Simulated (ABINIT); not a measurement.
# Bands of NbAgO₃ along high-symmetry lines

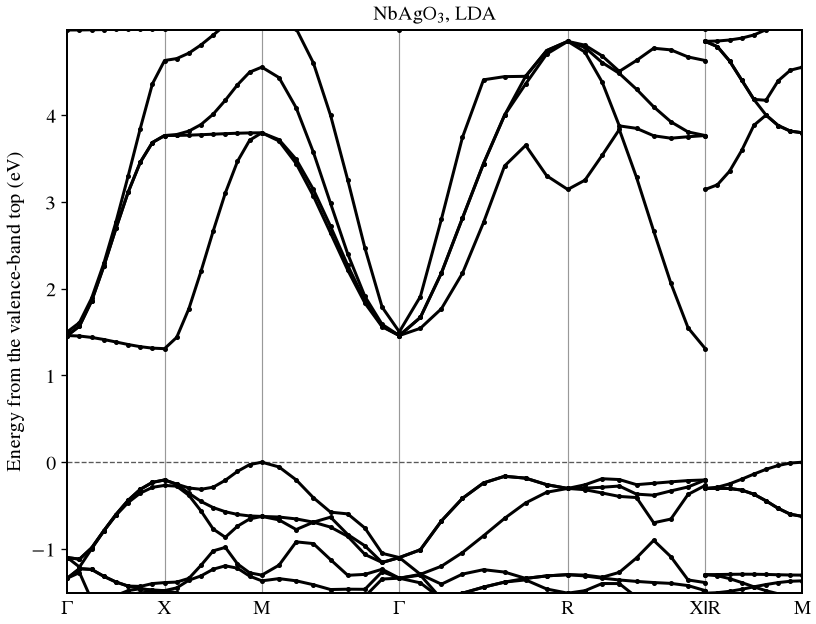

NbAgO₃ (space group Pm3̄m, No. 221), with a = 4.024 Å. The bands below were calculated in ABINIT with the LDA functional (a plane-wave cutoff of 1061 eV). Dots are the computed points. Zero is the top of the valence band.

Along this path the valence-band top lies at M and the conduction-band bottom at X. That makes an indirect gap of 1.31 eV. Vertical transitions start at 1.51 eV, at X. Gaps from LDA tend to fall short of measured ones, often by a third or more. The run leaves out spin–orbit coupling, which splits some of these bands by up to a few tenths of an eV. The structure is taken as given: this run doesn't tell whether it is the form that the compound takes at room conditions.

Measured cost of this study's runs, whether or not they are used above (ABINIT, LDA, NbAgO3, 5 atoms, cutoff 39 Ha), all on 4 MPI ranks of Arm Neoverse N1, shared host:

| run | k-mesh | wall time |
| --- | --- | --- |
| SCF | 6×6×6 | 76 s |
| bands | – | 90 s |

Each time is that of one step. Some steps read the files of earlier runs, which need not all be listed here.
